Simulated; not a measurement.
# Li₂O: phonon dispersion

Li₂O (space group Fm3̄m, No. 225), with a = 4.491 Å. The phonons were computed with LDA by density-functional perturbation theory on 4 × 4 × 4 wavevectors.

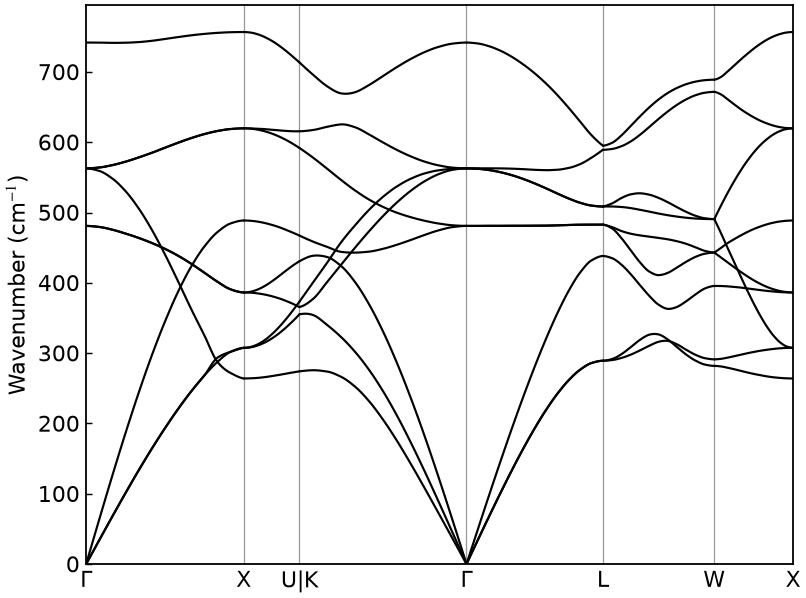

Nine branches are drawn, three for each of the three atoms of the primitive cell. On the lines shown the spectrum ends at 757 cm⁻¹, at X. The slopes of the acoustic branches next to Γ give speeds of sound towards X of 5.5 km/s for the two transverse waves and 10.3 km/s for the longitudinal one. Along Γ–L, for example, the two lowest branches coincide: they are the transverse acoustic pair, which reaches 289 cm⁻¹ at L. The zero-point energy comes to 85 meV per atom. The LO–TO splitting is included. It puts the highest mode at Γ, approached from X, at 742 cm⁻¹; without it all modes there would lie at 563 cm⁻¹ or below.

Run time: 4.4 min on 4 threads of Arm Neoverse V1, shared host (DFPT phonons, LDA, Li2O, 3 atoms, k-mesh 12×12×12, cutoff 1142.9 eV, q-mesh 4×4×4).
